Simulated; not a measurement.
# V_Rb in Rb2PtF6 (P-3m1), charge 0

Aim: the structure, spin and electronic states of V_Rb in Rb2PtF6 (P-3m1) with charge 0. The model is a cell of 54 host atoms with 1 Rb taken out.

Program: an electronic-structure code. Level of theory: plane-wave PAW DFT, PBEsol; relaxation and single points of a defect supercell. Results are calculated unless marked as measured.

### 1. The structure

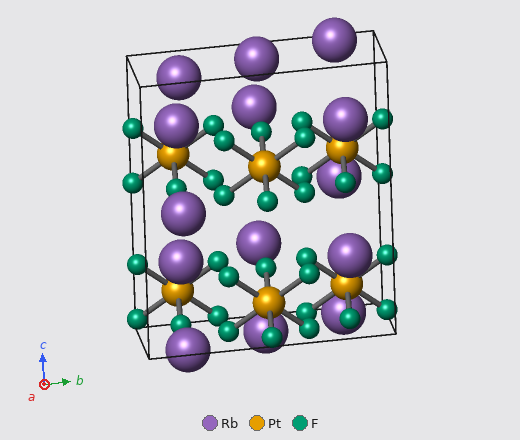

Start, viewed slightly off an axis; rubidium purple, platinum orange, fluorine teal. Some periodic images of atoms are drawn too.

The cell holds 53 atoms: 11 Rb, 6 Pt and 36 F. Its edges and angles: a = 10.302 Å, b = 10.302 Å, c = 9.618 Å, α = 90.0°, β = 90.0°, γ = 120.0°. It derives from Rb2PtF6 (space group P-3m1). Nearest the centre at fractional (0.333, 0.333, 0.358): F21 at 2.99 Å, F25 at 2.99 Å, F19 at 2.99 Å, F15 at 2.99 Å, F9 at 2.99 Å, F12 at 2.99 Å, F13 at 2.99 Å, F11 at 2.99 Å.

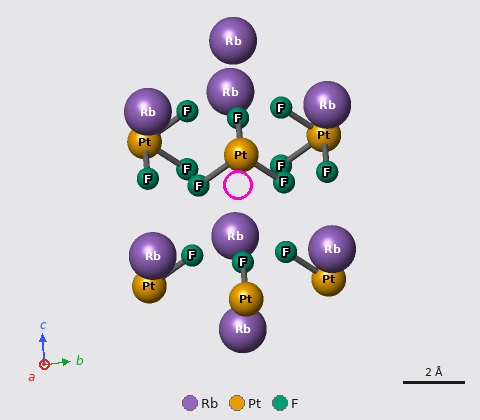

The atoms within 5 Å of the centre. A ring marks the centre wherever it is empty.

Known beforehand: the electronic dielectric constant, (2.49, 2.49, 2.36), and the static one, (6.36, 6.36, 7.24), computed on the host (DFPT, PBEsol).

The cell's shortest repeat is 9.6 Å.

The run is spin-polarised, with the moment locked to 1 μB.

### 2. Relaxation, PBEsol

Each atom starts 0.05 Å or so off its site in a random direction: a symmetric start keeps its symmetry, and would miss off-centre moves and Jahn–Teller distortions. Forces are taken at one point at (¼, ¼, ¼). The electron count is odd, so at least one spin is unpaired; this run locks the moment at 1 μB.

A first try with fixed occupations did not converge (60 cycles in all, 91 s). This run has a Fermi–Dirac width of 0.01 eV.

Contents of q0_M1.relax_smeared/input.yaml:

```yaml
crystal:
  lattice:
    - [8.92193332, 5.15108055, 0.0]
    - [-8.92193327, 5.15108064, 0.0]
    - [0.0, 0.0, 9.61846261]
  atoms:
    - { symbol: Rb, position: [0.0, 0.66666667, 0.35756241] }
    - { symbol: Rb, position: [0.66666667, 0.0, 0.35756241] }
    - { symbol: Rb, position: [0.0, 0.33333333, 0.14243759] }
    - { symbol: Rb, position: [0.33333333, 0.0, 0.14243759] }
    - { symbol: Rb, position: [0.66666667, 0.66666667, 0.14243759] }
    - { symbol: Pt, position: [0.0, 0.0, 0.0] }
    - { symbol: Pt, position: [0.33333333, 0.66666667, 0.0] }
    - { symbol: Pt, position: [0.66666667, 0.33333333, 0.0] }
    - { symbol: F, position: [0.0, 0.15894528, 0.39040639] }
    - { symbol: F, position: [0.33333333, 0.82561195, 0.39040639] }
    - { symbol: F, position: [0.66666667, 0.49227862, 0.39040639] }
    - { symbol: F, position: [0.17438805, 0.50772138, 0.39040639] }
    - { symbol: F, position: [0.50772138, 0.17438805, 0.39040639] }
    - { symbol: F, position: [0.84105472, 0.84105472, 0.39040639] }
    - { symbol: F, position: [0.15894528, 0.0, 0.39040639] }
    - { symbol: F, position: [0.49227862, 0.66666667, 0.39040639] }
    - { symbol: F, position: [0.82561195, 0.33333333, 0.39040639] }
    - { symbol: F, position: [0.0, 0.84105472, 0.10959361] }
    - { symbol: F, position: [0.33333333, 0.50772138, 0.10959361] }
    - { symbol: F, position: [0.66666667, 0.17438805, 0.10959361] }
    - { symbol: F, position: [0.15894528, 0.15894528, 0.10959361] }
    - { symbol: F, position: [0.49227862, 0.82561195, 0.10959361] }
    - { symbol: F, position: [0.82561195, 0.49227862, 0.10959361] }
    - { symbol: F, position: [0.17438805, 0.66666667, 0.10959361] }
    - { symbol: F, position: [0.50772138, 0.33333333, 0.10959361] }
    - { symbol: F, position: [0.84105472, 0.0, 0.10959361] }
    - { symbol: Rb, position: [0.0, 0.66666667, 0.85756241] }
    - { symbol: Rb, position: [0.33333333, 0.33333333, 0.85756241] }
    - { symbol: Rb, position: [0.66666667, 0.0, 0.85756241] }
    - { symbol: Rb, position: [0.0, 0.33333333, 0.64243759] }
    - { symbol: Rb, position: [0.33333333, 0.0, 0.64243759] }
    - { symbol: Rb, position: [0.66666667, 0.66666667, 0.64243759] }
    - { symbol: Pt, position: [0.0, 0.0, 0.5] }
    - { symbol: Pt, position: [0.33333333, 0.66666667, 0.5] }
    - { symbol: Pt, position: [0.66666667, 0.33333333, 0.5] }
    - { symbol: F, position: [0.0, 0.15894528, 0.89040639] }
    - { symbol: F, position: [0.33333333, 0.82561195, 0.89040639] }
    - { symbol: F, position: [0.66666667, 0.49227862, 0.89040639] }
    - { symbol: F, position: [0.17438805, 0.50772138, 0.89040639] }
    - { symbol: F, position: [0.50772138, 0.17438805, 0.89040639] }
    - { symbol: F, position: [0.84105472, 0.84105472, 0.89040639] }
    - { symbol: F, position: [0.15894528, 0.0, 0.89040639] }
    - { symbol: F, position: [0.49227862, 0.66666667, 0.89040639] }
    - { symbol: F, position: [0.82561195, 0.33333333, 0.89040639] }
    - { symbol: F, position: [0.0, 0.84105472, 0.60959361] }
    - { symbol: F, position: [0.33333333, 0.50772138, 0.60959361] }
    - { symbol: F, position: [0.66666667, 0.17438805, 0.60959361] }
    - { symbol: F, position: [0.15894528, 0.15894528, 0.60959361] }
    - { symbol: F, position: [0.49227862, 0.82561195, 0.60959361] }
    - { symbol: F, position: [0.82561195, 0.49227862, 0.60959361] }
    - { symbol: F, position: [0.17438805, 0.66666667, 0.60959361] }
    - { symbol: F, position: [0.50772138, 0.33333333, 0.60959361] }
    - { symbol: F, position: [0.84105472, 0.0, 0.60959361] }
  host:
    repeats: [1, 1, 2]
    atoms:
      - { symbol: Rb, position: [0.0, 0.66666667, 0.71512482] }
      - { symbol: Rb, position: [0.33333333, 0.33333333, 0.71512482] }
      # ... 25 more atoms of the perfect host
basis:
  ecutwfc: 420
  xc_grid: 2
hamiltonian:
  xc: pbesol
kpoints:
  mp_grid: { grid: [1, 1, 1], shift: [0.25, 0.25, 0.25] }
magnetization:
  spin_polarized: true
  initial_magnetization: 1
  spin_locking: { lock_magnetization: hard }
scf:
  occupations: { method: fermi_dirac, width: 0.01 }
  max_iter: 60
output:
  forces: true
  charged_corrections:
    epsilon: [2.49, 2.49, 2.36]
    static_epsilon: [6.36, 6.36, 7.24]
    defect_position: [0.333333, 0.333333, 0.355488]
relax:
  f_tol: 0.02
  max_steps: 80
  random_displacement: { amplitude: 0.05, seed: 6876 }
checkpoint:
  write: "../q0_M1.relax_smeared.run"
  compress: false
  write_wavefunctions: true
  write_every: 100000
```

On the command line:

```
$ dft run input.yaml --threads 4 --pin off --max-ram 6594MiB --backend cpu --events-out ev --progress --plain --runs-dir out
```

Numbers of over 12 decimals in the logs are rounded to 6 here.

Output:

```text
[... repeated set-up lines and file paths are left out, and long positions are rounded to six places ...]
Engine: dft, aarch64-unknown-linux-gnu
Pseudopotentials: kind: paw
Pseudopotential: Rb, paw, valence charge 9, recommended cutoff 420 eV (normal), Rb.paw
Pseudopotential: Pt, paw, valence charge 18, recommended cutoff 420 eV (normal), Pt.paw
Pseudopotential: F, paw, valence charge 7, recommended cutoff 420 eV (normal), F.paw
Functional definition: PBEsol
  exchange = pbesol_x
  correlation = pbesol_c
Crystal: 53 atoms, lattice volume = 884.083 Å³
Basis set: ecut = 420 eV, 17277 PW (Γ), exchange–correlation on 144×144×144 points (8 copies of the dense FFT grid, shifted against one another)
Bands: 283, of which v1, the nominal top of the filled ones, is band 230 counted from 1 (229 counted from 0)
Symmetry: 1 space group operations
k-points: 1
Non-local potential: Rb, projectors of the file, l = 0: 3, l = 1: 2, l = 2: 2
Non-local potential: Pt, projectors of the file, l = 0: 3, l = 1: 2, l = 2: 2, l = 3: 1
Non-local potential: F, projectors of the file, l = 0: 2, l = 1: 2, l = 2: 1
PAW form: soft (Blöchl's): semilocal exchange-correlation on the pseudo side does not see the compensation charge
PAW frozen core: Rb, regenerated for the run's functional, and the local potential with it (the file was generated under x = pbe(κ = 0.804, μ = 0.219515), c = pbe(β = 0.066725))
PAW frozen core: Pt, regenerated for the run's functional, and the local potential with it (the file was generated under x = pbe(κ = 0.804, μ = 0.219515), c = pbe(β = 0.066725))
PAW frozen core: F, regenerated for the run's functional, and the local potential with it (the file was generated under x = pbe(κ = 0.804, μ = 0.219515), c = pbe(β = 0.066725))
PAW one-centre angular grid: Rb, 110 points (default); XC on 64 Gauss nodes
PAW one-centre angular grid: Pt, 590 points (default); XC on 64 Gauss nodes
PAW one-centre angular grid: F, 110 points (default); XC on 64 Gauss nodes
Initial density: superposition of atomic densities (chi_scale 0.1, normalization cell, long waves kept (reshape's long-wave potential 0.43 eV rms))
Starting moments: Σ|m| = 1 μB on 53 of 53 sites
Initial wavefunctions: pseudopotential atomic-orbital guess
Functional: x = pbesol(κ = 0.804, μ = 0.123457), c = pbesol(β = 0.046)
SCF iter   1: F=—  HF=-138559.180663 eV  |F-HF|=—  |Δ(HF+E_count)|=         —  Δρ=7.26e-2 (↑7.26e-2 ↓7.23e-2)  dr2=1.51e2  dr2_m=6.15e-2  M=1.000 μB ∫|m|=1.027 μB  β_m=0.30  ethr=3.10e-3  ⟨swp⟩=5.0  Hψ=2012  notcnv=0  defer=80
preconditioner: auto → Kerker (q_TF=auto, 2.446 Å⁻¹)  [metal: Δε(μ)=0.015 eV  Ē_g=13.267 eV  σ=0.010 eV  W_gap=0.35  n_scr=216 (ndim 8)  ℏωp=24.6 eV  f_vac=0.044  D(μ)=49.87/eV (n_scr^D=464)]
spin=Collinear: Kerker preconditioning applied to the charge; magnetization (m = ρ↑ − ρ↓) channel mixes plain (no charge-response kernel on spin).
SCF iter   2: F=—  HF=-138518.487932 eV  |F-HF|=—  |Δ(HF+E_count)|=    4.07e1  Δρ=3.66e-2 (↑3.66e-2 ↓3.60e-2)  dr2=5.27e1  dr2_m=3.40e-2  M=1.000 μB ∫|m|=1.032 μB  β_m=0.43  ethr=3.10e-3  ⟨swp⟩=2.0  Hψ=1050  notcnv=0  defer=98
SCF iter   3: F=—  HF=-138513.813318 eV  |F-HF|=—  |Δ(HF+E_count)|=    4.67e0  Δρ=1.60e-2 (↑1.58e-2 ↓1.60e-2)  dr2=1.89e1  dr2_m=1.30e-2  M=1.000 μB ∫|m|=1.037 μB  β_m=0.72  ethr=3.10e-3  ⟨swp⟩=3.0  Hψ=896  notcnv=0  defer=98
SCF iter   4: F=—  HF=-138516.596422 eV  |F-HF|=—  |Δ(HF+E_count)|=    2.78e0  Δρ=5.29e-3 (↑5.29e-3 ↓5.28e-3)  dr2=3.84e0  dr2_m=2.25e-3  M=1.000 μB ∫|m|=1.038 μB  β_m=0.86  ethr=3.10e-3  ⟨swp⟩=3.0  Hψ=996  notcnv=0  defer=92
SCF iter   5: F=—  HF=-138515.671954 eV  |F-HF|=—  |Δ(HF+E_count)|=   9.24e-1  Δρ=4.07e-3 (↑3.75e-3 ↓4.07e-3)  dr2=1.34e0  dr2_m=4.40e-3  M=1.000 μB ∫|m|=1.046 μB  β_m=0.93  ethr=8.37e-4  ⟨swp⟩=2.0  Hψ=886  notcnv=0  defer=92
SCF iter   6: F=—  HF=-138515.743245 eV  |F-HF|=—  |Δ(HF+E_count)|=   7.13e-2  Δρ=2.07e-3 (↑1.91e-3 ↓2.07e-3)  dr2=4.77e-1  dr2_m=1.12e-3  M=1.000 μB ∫|m|=1.040 μB  β_m=0.96  ethr=2.91e-4  ⟨swp⟩=3.0  Hψ=808  notcnv=0  defer=92
SCF iter   7: F=—  HF=-138515.715314 eV  |F-HF|=—  |Δ(HF+E_count)|=         —  Δρ=1.86e-3 (↑1.82e-3 ↓1.86e-3)  dr2=2.46e-1  dr2_m=2.59e-4  M=1.000 μB ∫|m|=1.034 μB  β_m=0.96  ethr=1.04e-4  ⟨swp⟩=2.0  Hψ=1049  notcnv=0  defer=92
SCF iter   8: F=—  HF=-138515.680670 eV  |F-HF|=—  |Δ(HF+E_count)|=   3.46e-2  Δρ=1.13e-3 (↑9.01e-4 ↓1.13e-3)  dr2=4.01e-2  dr2_m=4.40e-4  M=1.000 μB ∫|m|=1.033 μB  β_m=0.98  ethr=5.35e-5  ⟨swp⟩=4.0  Hψ=918  notcnv=0  defer=92
SCF iter   9: F=—  HF=-138515.698107 eV  |F-HF|=—  |Δ(HF+E_count)|=   1.74e-2  Δρ=1.20e-3 (↑7.36e-4 ↓1.20e-3)  dr2=3.40e-2  dr2_m=1.65e-3  M=1.000 μB ∫|m|=1.033 μB  β_m=0.82  ethr=8.73e-6  ⟨swp⟩=4.0  Hψ=1067  notcnv=0  defer=92
SCF iter  10: F=—  HF=-138515.699795 eV  |F-HF|=—  |Δ(HF+E_count)|=   1.69e-3  Δρ=6.51e-4 (↑1.96e-4 ↓6.51e-4)  dr2=9.10e-3  dr2_m=7.01e-4  M=1.000 μB ∫|m|=1.033 μB  β_m=0.71  ethr=7.40e-6  ⟨swp⟩=4.0  Hψ=1043  notcnv=0  defer=92
SCF iter  11: F=—  HF=-138515.701922 eV  |F-HF|=—  |Δ(HF+E_count)|=   2.13e-3  Δρ=1.36e-4 (↑1.01e-4 ↓1.36e-4)  dr2=6.59e-4  dr2_m=1.59e-5  M=1.000 μB ∫|m|=1.033 μB  β_m=0.71  ethr=1.98e-6  ⟨swp⟩=4.0  Hψ=710  notcnv=0  defer=92
SCF iter  12: F=—  HF=-138515.702739 eV  |F-HF|=—  |Δ(HF+E_count)|=   8.18e-4  Δρ=8.67e-5 (↑4.93e-5 ↓8.67e-5)  dr2=2.05e-4  dr2_m=8.49e-6  M=1.000 μB ∫|m|=1.033 μB  β_m=0.68  ethr=1.44e-7  ⟨swp⟩=2.0  Hψ=945  notcnv=0  defer=92
SCF iter  13: F=—  HF=-138515.702921 eV  |F-HF|=—  |Δ(HF+E_count)|=   1.82e-4  Δρ=4.59e-5 (↑2.75e-5 ↓4.59e-5)  dr2=5.25e-5  dr2_m=2.10e-6  M=1.000 μB ∫|m|=1.033 μB  β_m=0.66  ethr=4.48e-8  ⟨swp⟩=2.0  Hψ=808  notcnv=0  defer=92
SCF iter  14: F=—  HF=-138515.702945 eV  |F-HF|=—  |Δ(HF+E_count)|=   2.34e-5  Δρ=2.59e-5 (↑1.30e-5 ↓2.59e-5)  dr2=1.46e-5  dr2_m=9.88e-7  M=1.000 μB ∫|m|=1.033 μB  β_m=0.67  ethr=1.14e-8  ⟨swp⟩=2.0  Hψ=906  notcnv=0  defer=92
SCF iter  15: F=—  HF=-138515.702946 eV  |F-HF|=—  |Δ(HF+E_count)|=   1.57e-6  Δρ=1.02e-5 (↑6.34e-6 ↓1.02e-5)  dr2=2.26e-6  dr2_m=1.21e-7  M=1.000 μB ∫|m|=1.033 μB  β_m=0.65  ethr=3.17e-9  ⟨swp⟩=2.0  Hψ=769  notcnv=0  defer=92
SCF iter  16: F=—  HF=-138515.702946 eV  |F-HF|=—  |Δ(HF+E_count)|=   9.56e-8  Δρ=9.86e-6 (↑3.74e-6 ↓9.86e-6)  dr2=1.81e-6  dr2_m=1.51e-7  M=1.000 μB ∫|m|=1.033 μB  β_m=0.62  ethr=4.93e-10  ⟨swp⟩=1.0  Hψ=1518  notcnv=0
SCF iter  17: F=—  HF=-138515.702946 eV  |F-HF|=—  |Δ(HF+E_count)|=   1.38e-8  Δρ=6.36e-6 (↑2.15e-6 ↓6.36e-6)  dr2=7.92e-7  dr2_m=7.25e-8  M=1.000 μB ∫|m|=1.033 μB  β_m=0.81  ethr=3.94e-10  ⟨swp⟩=2.0  Hψ=1021  notcnv=0
SCF iter  18: F=—  HF=-138515.702946 eV  |F-HF|=—  |Δ(HF+E_count)|=   3.87e-8  Δρ=7.67e-6 (↑8.98e-7 ↓7.67e-6)  dr2=1.38e-6  dr2_m=1.14e-7  M=1.000 μB ∫|m|=1.033 μB  β_m=0.69  ethr=1.72e-10  ⟨swp⟩=2.0  Hψ=1031  notcnv=0
SCF iter  19: F=-138515.702946 eV  HF=-138515.702946 eV  |F-HF|=3.07e-7  |Δ(HF+E_count)|=   2.46e-8  Δρ=3.80e-6 (↑5.73e-7 ↓3.80e-6)  dr2=3.35e-7  dr2_m=2.96e-8  M=1.000 μB ∫|m|=1.033 μB  ethr=1.72e-10  ⟨swp⟩=1.5  Hψ=575  notcnv=0
SCF 1 converged in 19 iterations: F = -138515.702946 eV  dr2 = 3.35e-7
  greatest PAW one-centre occupation: 1.000 electrons in one spin orbital (limit 2), on the Pt atom at site 32 (counted from 0), in its partial waves of l = 0
relax step   1: F+E_penalty+E_count = -138515.70294605 eV  Δ(F+E_penalty+E_count) = +0.000e0 eV  max|allowed force component| = 4.043e0 eV/Å  Δτ_max = 0.0000 Å  (19 SCF iters, dr2 threshold 1.00e-5 eV, accepted)
[... the SCF cycles and remarks between the steps are left out from here to the last step ...]
relax step   2: F+E_penalty+E_count = -138516.78521463 eV  Δ(F+E_penalty+E_count) = -1.082e0 eV  max|allowed force component| = 6.036e-1 eV/Å  Δτ_max = 0.1941 Å  (12 SCF iters, dr2 threshold 1.00e-4 eV, accepted)
relax step   3: F+E_penalty+E_count = -138516.88806771 eV  Δ(F+E_penalty+E_count) = -1.029e-1 eV  max|allowed force component| = 1.576e-1 eV/Å  Δτ_max = 0.0763 Å  (10 SCF iters, dr2 threshold 2.28e-5 eV, accepted)
relax step   4: F+E_penalty+E_count = -138516.89863370 eV  Δ(F+E_penalty+E_count) = -1.057e-2 eV  max|allowed force component| = 1.281e-2 eV/Å  Δτ_max = 0.0320 Å  (11 SCF iters, dr2 threshold 1.55e-6 eV, accepted)
iter 1 solved again at ethr=1.00e-12 eV; its pass at ethr=3.10e-3 eV (dr2=2.91e-10 eV) is discarded
SCF iter   1: F=—  HF=-138516.898634 eV  |F-HF|=—  |Δ(HF+E_count)|=         —  Δρ=1.07e-7 (↑7.12e-8 ↓1.07e-7)  dr2=2.89e-10  dr2_m=1.11e-11  M=1.000 μB ∫|m|=1.029 μB  β_m=0.65  ethr=1.00e-12  ⟨swp⟩=2.0  Hψ=2030  notcnv=0  defer=82
SCF iter   2: F=-138516.898634 eV  HF=-138516.898634 eV  |F-HF|=1.14e-9  |Δ(HF+E_count)|=  1.75e-10  Δρ=2.49e-7 (↑5.17e-8 ↓2.49e-7)  dr2=1.38e-9  dr2_m=1.24e-10  M=1.000 μB ∫|m|=1.029 μB  ethr=1.00e-12  ⟨swp⟩=1.0  Hψ=1140  notcnv=0
SCF 5 converged in 2 iterations: F = -138516.898634 eV  dr2 = 1.38e-9
relax step   5: F+E_penalty+E_count = -138516.89863371 eV  Δ(F+E_penalty+E_count) = -1.147e-8 eV  max|allowed force component| = 1.280e-2 eV/Å  Δτ_max = 0.0000 Å  (2 SCF iters, accepted)
NSCF: frozen V_eff on 1 k-points
the band table was solved once a step of the walk had ended and its energy, with any forces and stress, was formed, with the checks that follow a solve (2212 applications of the Hamiltonian). They found nothing against the state; [...]
SCF converged after 2 iterations
Magnetization: 1.0000 μB (230.0000 up, 229.0000 down)
Absolute magnetization: 1.0297 μB (∫|ρ↑−ρ↓|, with the PAW one-centre terms)
Spin contamination: 0.0001 ħ² per cell (⟨S²⟩ above its minimum at these occupations)
Per-site moments (μB) at R_I (Å): [(7.08707433711609e-5, 1.200570), (6.862555715121075e-5, 1.200686), (1.0020941278171922e-5, 1.180489), [... 50 left out ...]
Free energy (F): -138516.898634 eV
Harris-Foulkes:  -138516.898634 eV  (|F-HF|=1.14e-9)
Internal energy: -138516.876511 eV  (E = F + TS)
E sigma→0 (E₀):  -138516.887573 eV
Entropy (-TS):   -0.022122 eV (-0.417 meV/atom)
Fermi energy:    3.732618 (↑ 5.083285, ↓ 3.732618) eV
--- Per-component energies (eV) ---
  E_band       = -4826.133968
  E_kinetic    = 13312.404723
  E_local      = -50773.876677  (includes V_loc(G=0)·N_el)
  E_nonlocal   = 5793.314461
  E_hartree    = 19142.613962
  E_xc         = -5794.999773
  E_vxc        = -6937.551970  (∫ρ·V_xc dr)
  E_paw        = -91112.220439  (= ΣΔE_a)
  E_vpaw       = -4505.725466  (= ΣTr[D̂ρ^β])
  E_aug_tail   = 0.072516  (compensation charges beyond the density's cutoff)
  E_ewald      = -29088.795483
  E_core_change = 4.610200  (= ΣΔE_core)
  E_smearing   = -0.022122  (= −TS)
  E_closure    = -0.000000  (closes the sum)
  Σ components = -138516.898634   (vs F -138516.898634, Δ=0.00e0)
--- Forces (eV/Å), atoms counted from 1 ---
  atom   1  Rb    -0.00160836     0.00196086     0.00611661
  atom   2  Rb     0.00107668     0.00081487     0.00458454
  [... 6 atoms left out ...]
  atom   9  F     -0.00602662    -0.00130778    -0.00579638
  [... 1 atom left out ...]
  atom  11  F      0.00388834    -0.00076935    -0.00165485
  atom  12  F     -0.00128837     0.00220523    -0.00011796
  atom  13  F      0.00161467     0.00448964    -0.00085911
  [... 1 atom left out ...]
  atom  15  F     -0.00002031     0.00144562    -0.00023236
  atom  16  F      0.00267221     0.00277776    -0.00331562
  [... 2 atoms left out ...]
  atom  19  F      0.00121707    -0.00240302     0.00980472
  [... 1 atom left out ...]
  atom  21  F      0.00056570     0.00613614     0.00934947
  [... 3 atoms left out ...]
  atom  25  F     -0.00646427    -0.00489968     0.00861110
  [... 22 atoms left out ...]
  atom  48  F      0.00124431    -0.01138875    -0.00303717
  [... 5 atoms left out ...]
  max |Σ_I F_I| component: 7.49e-6 eV/Å
--- Band table (eV) ---
  k-point 0 ↑: bands = ["-95.4815", "-95.4802", "-95.4794", "-95.4146", [... 275 left out ...] "13.9883", "13.9893", "14.0995", "14.1087"]
  k-point 0 ↓: bands = ["-95.4230", "-95.4221", "-95.4214", "-95.3713", [... 275 left out ...] "13.9937", "13.9946", "14.1045", "14.1129"]
--- Relaxed structure (5 steps of the walk, 5 accepted, 0 SCFs on fresh bases) ---
  F+E_penalty+E_count = -138516.89863371 eV   max|allowed force component| = 1.280e-2 eV/Å
  atoms:
    - { symbol: Rb, position: [-0.000110, 0.667162, 0.352367] }
    - { symbol: Rb, position: [0.666830, 0.000749, 0.352601] }
    [... 6 atoms left out ...]
    - { symbol: F, position: [-0.009490, 0.150853, 0.393752] }
    [... 1 atom left out ...]
    - { symbol: F, position: [0.677000, 0.494189, 0.393658] }
    - { symbol: F, position: [0.173910, 0.517835, 0.392767] }
    - { symbol: F, position: [0.517043, 0.174421, 0.392977] }
    [... 1 atom left out ...]
    - { symbol: F, position: [0.149768, -0.009463, 0.393453] }
    - { symbol: F, position: [0.493538, 0.677756, 0.393325] }
    [... 2 atoms left out ...]
    - { symbol: F, position: [0.333198, 0.513828, 0.103805] }
    [... 1 atom left out ...]
    - { symbol: F, position: [0.152737, 0.153269, 0.104581] }
    [... 3 atoms left out ...]
    - { symbol: F, position: [0.513845, 0.333922, 0.104889] }
    [... 22 atoms left out ...]
    - { symbol: F, position: [0.148174, 0.148536, 0.617624] }
    [... 5 atoms left out ...]
```

Elapsed: 3 min, on 4 threads of Arm Neoverse V2, shared host; peak memory 2.8 GiB.

(Continued in part 2 of 2.)

[Logs are printed without paths, hosts, clocks, repeated set-up lines and the standing remarks that a program may print on its own settings, such as how far it seeks lower states.]

[Hosts, paths, dates, database ids (printed as entryN), source tags and the programs' standing remarks are cut or masked in the printed files.]

[A defect's name tells the site on which it was built; relaxed atoms can leave that site.]

[For some hosts the program warned that the k-mesh of the response run may be too coarse for force constants and the static dielectric constant; such warnings are not shown here.]
